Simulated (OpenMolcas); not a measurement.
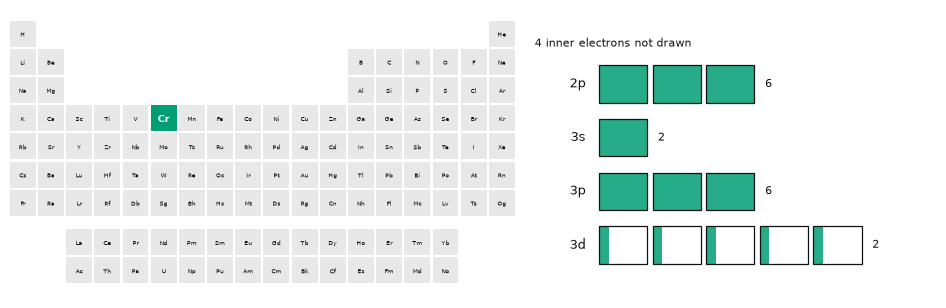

Fig. 1: Left, the place of chromium in the periodic table; right, the outer shells of the leading configuration of the lowest level: a box for each of the 2l + 1 orbitals, shaded by the share of the shell that is filled, with the electron count at the right.

## Multiconfigurational calculation for Cr⁴⁺

Cr⁴⁺, among 4 point charges of −2.5 e at 2.03 Å, tetrahedron (Td), whose field is part of the energies. Computed at this level: state-averaged CASSCF, active space 2 electrons in the shell 3d, basis ANO-RCC-VDZP, DKH2 scalar Hamiltonian, spin-orbit coupling by RASSI with atomic mean-field integrals (OpenMolcas).

Results in brief:

```tsv
quantity	value
outcome	converged
energy of the lowest spin-free term	−1056.43628 hartree
energy of the lowest spin-orbit level	−1056.43700 hartree
largest spread among components of a term	0.0 cm⁻¹
hardware	1 CPU thread, shared host
wall time	4.8 s
```

Notes:

Without dynamic correlation the splittings between terms come out too large, often by 20 to 50 %. Limits: point charges lack covalency, field too small at true ligand charges.

Input:
```
&GATEWAY
Coord
1

Cr 0.0 0.0 0.0
Basis=ANO-RCC-VDZP
Group=NoSym
NoMove
AngMom=0.0 0.0 0.0
AMFI
XField
4 Angstrom 0
1.172021 1.172021 1.172021 -2.500000
1.172021 -1.172021 -1.172021 -2.500000
-1.172021 1.172021 -1.172021 -2.500000
-1.172021 -1.172021 1.172021 -2.500000
&SEWARD
&RASSCF
FileOrb=start.orb
Symmetry=1
Spin=3
nActEl=2 0 0
Inactive=9
Ras2=5
CIRoot=10 10 1
SDav=10
CIMx=300
Iter=120 100
PrWF=0.3
OrbListing=Nothing
MaxOrb=0
>>> COPY $Project.JobIph JOB001
&RASSCF
FileOrb=start.orb
Symmetry=1
Spin=1
nActEl=2 0 0
Inactive=9
Ras2=5
CIRoot=15 15 1
SDav=15
CIMx=300
Iter=120 100
PrWF=0.3
OrbListing=Nothing
MaxOrb=0
>>> COPY $Project.JobIph JOB002
&RASSI
NrOfJobIphs=2 10 15
1 2 3 4 5 6 7 8 9 10
1 2 3 4 5 6 7 8 9 10 11 12 13 14 15
IphNames
JOB001
JOB002
EJob
SpinOrbit
DIPRint=1.0
SOCoupling=1000.0
Subsets=2
Property=9
'ANGMOM' 1 'ANGMOM' 2 'ANGMOM' 3 'MLTPL  1' 1 'MLTPL  1' 2 'MLTPL  1' 3
'AMFI' 1 'AMFI' 2 'AMFI' 3
SOProperty=3
'ANGMOM' 1 'ANGMOM' 2 'ANGMOM' 3
```

The file start.orb holds starting orbitals from an earlier step. A driver script formed the levels outside the program, from RASSI's spin-orbit matrix and the active-space energies, averaged over the components of each term or state.

Launched with:
```bash
OMP_NUM_THREADS=1 MOLCAS_MEM=1689 MOLCAS_PROJECT=a pymolcas a.inp > a.log  # once for each step of the input, in one work folder
```

Log (extracts):
```
--- SEWARD ---
Basis set label: CR.ANO-RCC...5S4P2D1F.

      Electronic valence basis set:
      ------------------
      Associated Effective Charge  24.000000 au
      Associated Actual Charge     24.000000 au
      Nuclear Model: Point charge

      Shell  nPrim  nBasis  Cartesian Spherical Contaminant
         s      21       5        X
         p      15       4        X
         d      10       2                 X
         f       6       1                 X
                  Relativistic Douglas-Kroll-Hess integrals:
                    - DKH order of Hamiltonian: 2
                    - DKH order of Properties : 0
                  Atomic mean-field integrals
--- RASSCF ---
Wave function specifications:
      -----------------------------

      Number of closed shell electrons          18
      Number of electrons in active shells       2
      Max number of holes in RAS1 space          0
      Max nr of electrons in RAS3 space          0
      Number of inactive orbitals                9
      Number of active orbitals                  5
      Number of secondary orbitals              20
      Spin quantum number                      1.0
      State symmetry                             1
Orbital specifications:
      -----------------------

      Symmetry species                           1
                                                 a
      Frozen orbitals                            0
      Inactive orbitals                          9
      Active orbitals                            5
      RAS1 orbitals                              0
      RAS2 orbitals                              5
      RAS3 orbitals                              0
      Secondary orbitals                        20
      Deleted orbitals                           0
      Number of basis functions                 34
      Number of CSFs                            10
      Number of root(s) required                10
      Iter CI   SX   CI       RASSCF       Energy    max ROT     max BLB   max BLB  Level Ln srch  Step   QN
          iter iter root      energy       change     param      element    value   shift minimum  type update
 Nr of preliminary CI iterations:   1
      Total energies have been shifted. Add                -1000.00 au
        1   1    7    0   -55.95338834    0.00E+00  -2.89E-01*   7  20 1 -5.94E-01*  0.00   0.00    SX    NO
        2   1    7    0   -56.38925487   -4.36E-01* -3.24E-02    9  22 1  1.76E-01*  0.06   0.00    SX    NO
        3   1    7    0   -56.40066977   -1.14E-02* -2.46E-02    7  20 1 -2.81E-02*  0.00   0.00    SX    NO
        4   1    6    0   -56.40168403   -1.01E-03*  1.33E-02    9  22 1  1.55E-02*  0.02   0.00    SX    NO
        5   1    6    0   -56.40190616   -2.22E-04* -6.21E-03    9  22 1 -7.02E-03*  0.01   0.65    QN   YES
        6   1    5    0   -56.40200325   -9.71E-05* -6.33E-04    9  22 1 -5.37E-04*  0.01   1.01    QN   YES
        7   1    5    0   -56.40200372   -4.70E-07*  2.21E-04    9  22 1  2.59E-04*  0.01   0.68    QN   YES
        8   1    4    0   -56.40200387   -1.47E-07* -5.96E-06    9  10 1  2.31E-05   0.01   1.01    QN   YES
        9   1    3    0   -56.40200387   -5.63E-10   2.64E-06    7  11 1  7.08E-06   0.01   1.42    QN   YES
      Convergence after  9 iterations
       10   1    3    0   -56.40200387   -5.84E-11   2.64E-06    6  16 1 -5.21E-08   0.01   1.42    QN   YES
      Natural orbitals and occupation numbers for root  1
      sym 1:   0.000000  -0.000000   1.000000   0.000000   1.000000
      Natural orbitals and occupation numbers for root  2
      sym 1:   0.026589   0.973411   0.026589   0.000000   0.973411
      Natural orbitals and occupation numbers for root  3
      sym 1:   0.967669   0.032331   0.967669  -0.000000   0.032331
::    RASSCF root number  1 Total energy:  -1056.43628124
::    RASSCF root number  2 Total energy:  -1056.42944894
::    RASSCF root number  3 Total energy:  -1056.42944894
::    RASSCF root number  4 Total energy:  -1056.42944894
::    RASSCF root number  5 Total energy:  -1056.42403219
::    RASSCF root number  6 Total energy:  -1056.42403219
::    RASSCF root number  7 Total energy:  -1056.42403219
::    RASSCF root number  8 Total energy:  -1056.34110469
::    RASSCF root number  9 Total energy:  -1056.34110469
::    RASSCF root number 10 Total energy:  -1056.34110469
--- RASSCF ---
Wave function specifications:
      -----------------------------

      Number of closed shell electrons          18
      Number of electrons in active shells       2
      Max number of holes in RAS1 space          0
      Max nr of electrons in RAS3 space          0
      Number of inactive orbitals                9
      Number of active orbitals                  5
      Number of secondary orbitals              20
      Spin quantum number                      0.0
      State symmetry                             1
Orbital specifications:
      -----------------------

      Symmetry species                           1
                                                 a
      Frozen orbitals                            0
      Inactive orbitals                          9
      Active orbitals                            5
      RAS1 orbitals                              0
      RAS2 orbitals                              5
      RAS3 orbitals                              0
      Secondary orbitals                        20
      Deleted orbitals                           0
      Number of basis functions                 34
      Number of CSFs                            15
      Number of root(s) required                15
      Iter CI   SX   CI       RASSCF       Energy    max ROT     max BLB   max BLB  Level Ln srch  Step   QN
          iter iter root      energy       change     param      element    value   shift minimum  type update
 Nr of preliminary CI iterations:   1
      Total energies have been shifted. Add                -1000.00 au
        1   1    6    0   -56.31715241    0.00E+00  -1.76E-02   13  26 1 -8.42E-03*  0.01   0.00    SX    NO
        2   1    6    0   -56.31770697   -5.55E-04* -5.12E-03    7  20 1 -9.01E-03*  0.00   0.00    SX    NO
        3   1    6    0   -56.31776938   -6.24E-05* -3.43E-03    7  20 1  3.69E-03*  0.00   0.00    SX    NO
        4   1    6    0   -56.31778398   -1.46E-05*  2.17E-03    7  20 1 -1.76E-03*  0.00   0.00    SX    NO
        5   1    5    0   -56.31778786   -3.88E-06*  8.50E-04    7  20 1  8.62E-04*  0.00   0.65    QN   YES
        6   1    4    0   -56.31778950   -1.64E-06* -3.28E-05    7  20 1  3.02E-05   0.00   1.00    QN   YES
        7   1    4    0   -56.31778950   -1.46E-09   9.80E-06    7  20 1 -1.23E-05   0.00   0.71    QN   YES
      Convergence after  7 iterations
        8   1    4    0   -56.31778950   -3.06E-10   9.80E-06    9  13 1 -3.92E-07   0.00   0.71    QN   YES
      Natural orbitals and occupation numbers for root  1
      sym 1:   0.236498   0.004484   0.726451   0.726451   0.306115
      Natural orbitals and occupation numbers for root  2
      sym 1:   0.058617   0.726451   0.726451   0.128234   0.360247
      Natural orbitals and occupation numbers for root  3
      sym 1:   0.043995   0.337925   0.496974   0.608553   0.512553
::    RASSCF root number  1 Total energy:  -1056.35916345
::    RASSCF root number  2 Total energy:  -1056.35916345
::    RASSCF root number  3 Total energy:  -1056.35402114
::    RASSCF root number  4 Total energy:  -1056.35402114
::    RASSCF root number  5 Total energy:  -1056.35402114
::    RASSCF root number  6 Total energy:  -1056.31876110
::    RASSCF root number  7 Total energy:  -1056.31696849
::    RASSCF root number  8 Total energy:  -1056.31696849
::    RASSCF root number  9 Total energy:  -1056.31696849
::    RASSCF root number 10 Total energy:  -1056.31473010
::    RASSCF root number 11 Total energy:  -1056.31473010
::    RASSCF root number 12 Total energy:  -1056.31233944
::    RASSCF root number 13 Total energy:  -1056.31233944
::    RASSCF root number 14 Total energy:  -1056.31233944
::    RASSCF root number 15 Total energy:  -1056.15030712
--- RASSI ---
SPIN-FREE ENERGIES:
  (Shifted by EMIN (a.u.) =      -1056.4362812367)

 SF State       Relative EMIN(au)   Rel lowest level(eV)    D:o, cm**(-1)      L_eff

     1             0.0000000000        0.0000000000              0.0000         3.0
     2             0.0068322988        0.1859163225           1499.5163         3.0
     3             0.0068322988        0.1859163225           1499.5163         3.0
     4             0.0068322988        0.1859163225           1499.5163         3.0
     5             0.0122490449        0.3333134930           2688.3546         3.0
     6             0.0122490449        0.3333134930           2688.3546         3.0
     7             0.0122490449        0.3333134930           2688.3546         3.0
    11             0.0771177819        2.0984817500          16925.3968         2.1
    12             0.0771177819        2.0984817500          16925.3968         2.1
    13             0.0822600924        2.2384111468          18054.0035         2.0
    14             0.0822600924        2.2384111468          18054.0035         2.0
    15             0.0822600924        2.2384111468          18054.0035         2.0
    10             0.0951765460        2.5898857556          20888.8374         1.0
     8             0.0951765460        2.5898857556          20888.8374         1.0
     9             0.0951765460        2.5898857556          20888.8374         1.0
    16             0.1175201336        3.1978857473          25792.6880         4.0
    17             0.1193127497        3.2466653160          26186.1218         4.0
    18             0.1193127497        3.2466653160          26186.1218         4.0
    19             0.1193127497        3.2466653160          26186.1218         4.0
    20             0.1215511385        3.3075749794          26677.3913         4.0
    21             0.1215511385        3.3075749794          26677.3913         4.0
    22             0.1239417981        3.3726281404          27202.0805         4.0
    23             0.1239417981        3.3726281404          27202.0805         4.0
    24             0.1239417981        3.3726281404          27202.0805         4.0
    25             0.2859741119        7.7817520143          62764.0628         0.0
     Dipole printing threshold changed to   1.00000000E+00

++ Dipole transition strengths (spin-free states):
   -----------------------------------------------
     for osc. strength at least  1.00000000E+00

  ( Max oscillator strength is only    4.1724869476125967E-006 )
--
Eigenvalues of complex Hamiltonian:
   -----------------------------------
  (Shifted by EMIN (a.u.) =      -1056.4362812367)

 SO State       Relative EMIN(au)   Rel lowest level(eV)    D:o, cm**(-1)     J-value

     1            -0.0007216381        0.0000000000              0.0000         2.2
     2            -0.0007216381        0.0000000000              0.0000         2.1
     3            -0.0007216381        0.0000000000              0.0000         2.2
     4             0.0058545303        0.1789466574           1443.3021         2.1
     5             0.0058545303        0.1789466574           1443.3021         1.9
     6             0.0060614077        0.1845760799           1488.7065         2.4
     7             0.0066201468        0.1997801446           1611.3355         2.5
     8             0.0066201468        0.1997801446           1611.3355         2.5
     9             0.0066201468        0.1997801446           1611.3355         2.7
    10             0.0068728371        0.2066561973           1666.7946         2.8
    11             0.0068728371        0.2066561973           1666.7946         2.4
    12             0.0068728371        0.2066561973           1666.7946         2.4
    13             0.0115541780        0.3340419737           2694.2302         2.5
    14             0.0115541780        0.3340419737           2694.2302         2.6
    15             0.0115541780        0.3340419737           2694.2302         2.5
    16             0.0123534742        0.3557919318           2869.6555         2.7
    17             0.0123534742        0.3557919318           2869.6555         3.2
    18             0.0137263576        0.3931499922           3170.9685         3.4
    19             0.0137263576        0.3931499922           3170.9685         2.2
    20             0.0137263576        0.3931499922           3170.9685         3.4
    21             0.0145347225        0.4151467222           3348.3841         3.2
    22             0.0769614629        2.1138648673          17049.4700         1.5
    23             0.0769614629        2.1138648673          17049.4700         1.7
    24             0.0819679536        2.2500984186          18148.2677         1.6
    25             0.0819679536        2.2500984186          18148.2677         1.4
    26             0.0819679536        2.2500984186          18148.2677         1.7
    27             0.0935658097        2.5656921616          20693.7029         0.0
    28             0.0944076756        2.5886004977          20878.4711         0.8
    29             0.0944076756        2.5886004977          20878.4711         0.7
    30             0.0944076756        2.5886004977          20878.4711         0.8
    31             0.0961798268        2.6368231888          21267.4133         1.1
    32             0.0961798268        2.6368231888          21267.4133         1.9
    33             0.0963050310        2.6402301682          21294.8924         1.1
    34             0.0963050310        2.6402301682          21294.8924         1.8
    35             0.0963050310        2.6402301682          21294.8924         1.7
    36             0.1175434349        3.2181565797          25956.1833         3.2
    37             0.1193346603        3.2668983082          26349.3118         1.8
    38             0.1193346603        3.2668983082          26349.3118         3.7
    39             0.1193346603        3.2668983082          26349.3118         3.7
    40             0.1215775160        3.3279295209          26841.5618         2.9
    41             0.1215775160        3.3279295209          26841.5618         3.4
Weights of the five most important spin-orbit-free states for each spin-orbit state.

 SO State  Total energy (au)           Spin-free states, spin, and weights
 -------------------------------------------------------------------------------------------------------
    1        -0.000722       1 1.0  0.9068    3 1.0  0.0441    4 1.0  0.0380    2 1.0  0.0090    5 1.0  0.0008
    2        -0.000722       1 1.0  0.9068    4 1.0  0.0431    2 1.0  0.0421    3 1.0  0.0059    5 1.0  0.0008
    3        -0.000722       1 1.0  0.9068    3 1.0  0.0411    2 1.0  0.0401    4 1.0  0.0100    6 1.0  0.0008
    4         0.005855       4 1.0  0.5250    3 1.0  0.1370    2 1.0  0.1343    7 1.0  0.0999    6 1.0  0.0946
    5         0.005855       2 1.0  0.3966    3 1.0  0.3938    5 1.0  0.1269    6 1.0  0.0405    7 1.0  0.0352
    6         0.006061       4 1.0  0.3333    2 1.0  0.3333    3 1.0  0.3333    7 1.0  0.0000    5 1.0  0.0000
    7         0.006620       3 1.0  0.4067    2 1.0  0.4056    1 1.0  0.0898    7 1.0  0.0462    6 1.0  0.0427
    8         0.006620       4 1.0  0.4059    3 1.0  0.4030    1 1.0  0.0898    5 1.0  0.0440    6 1.0  0.0340
    9         0.006620       4 1.0  0.4065    2 1.0  0.4033    1 1.0  0.0898    5 1.0  0.0449    7 1.0  0.0318
   10         0.006873       4 1.0  0.4738    2 1.0  0.4689    5 1.0  0.0237    7 1.0  0.0168    6 1.0  0.0087
   11         0.006873       4 1.0  0.4744    3 1.0  0.4708    5 1.0  0.0238    6 1.0  0.0176    7 1.0  0.0078
   12         0.006873       2 1.0  0.4763    3 1.0  0.4719    7 1.0  0.0245    6 1.0  0.0230    4 1.0  0.0026
```

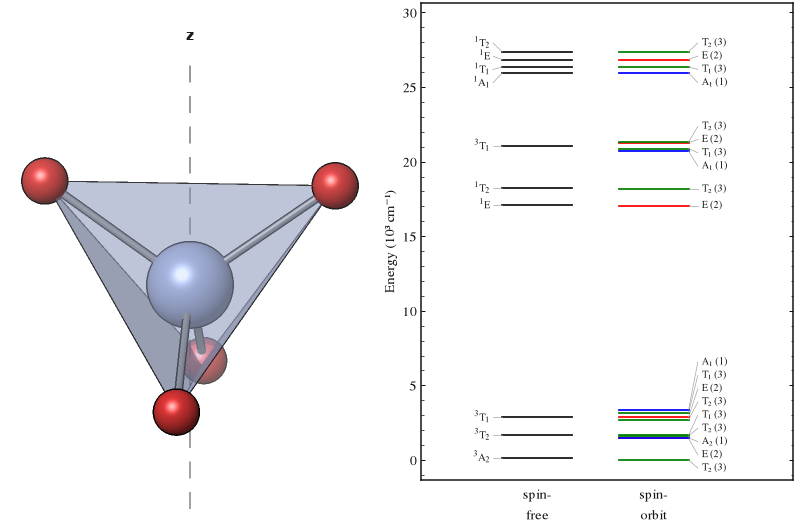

Fig. 2: Cr⁴⁺ (3d²) among 4 point charges of −2.5 e at 2.03 Å, arranged as: tetrahedron (Td), with its levels. Labels give the representation in O, Td, D4 or D3 as the site allows (double group for half-integer spin) where it could be assigned and, in brackets, the degeneracy; spin-free states, where drawn, share the zero of the spin-orbit levels. The ground level is T₂, 3-fold degenerate, 100 % from states of spin multiplicity 3. The next level lies at 1,440 cm⁻¹ (E). The lowest spin-free state is ³A₂, from the free-ion F term; of the same spin there follow at 1,500 cm⁻¹ (³T₂), 2,690 cm⁻¹ (³T₁) and 20,900 cm⁻¹ (³T₁) above it. A ligand-field fit to the spin-free states gives |10Dq| = 1,540 cm⁻¹, B = 1,270 and C = 4,760 cm⁻¹ (rms misfit 50 cm⁻¹).
